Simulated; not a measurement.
# The crystal structure of SrPd₃O₄

SrPd₃O₄ (space group Pm3̄n, No. 223); a = 5.742 Å. This is the relaxed structure, by LDA.

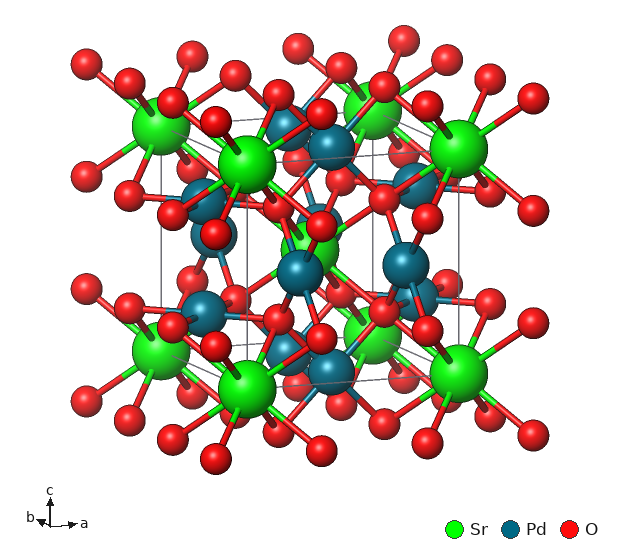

The frame is the conventional cell. Atoms beyond the cell are drawn where they complete the neighbours of those inside.

Around each Sr lie eight O, at the corners of a regular cube, 2.49 Å away. Around each Pd lie four O, in a flat square, 2.03 Å away. The SrO₈ cubes share corners with one another. Each O is bound to three Pd and two Sr. The bonds link all atoms into one three-dimensional net.

With 2 formula units in a cell of 189.3 Å³ the density is 8.26 g/cm³.

Measured cost: 18 s on 4 threads of Intel Xeon Platinum 8488C (Sapphire Rapids), shared host (cell relaxation, LDA, SrPd3O4, 16 atoms, k-mesh 5×5×5, cutoff 420 eV).
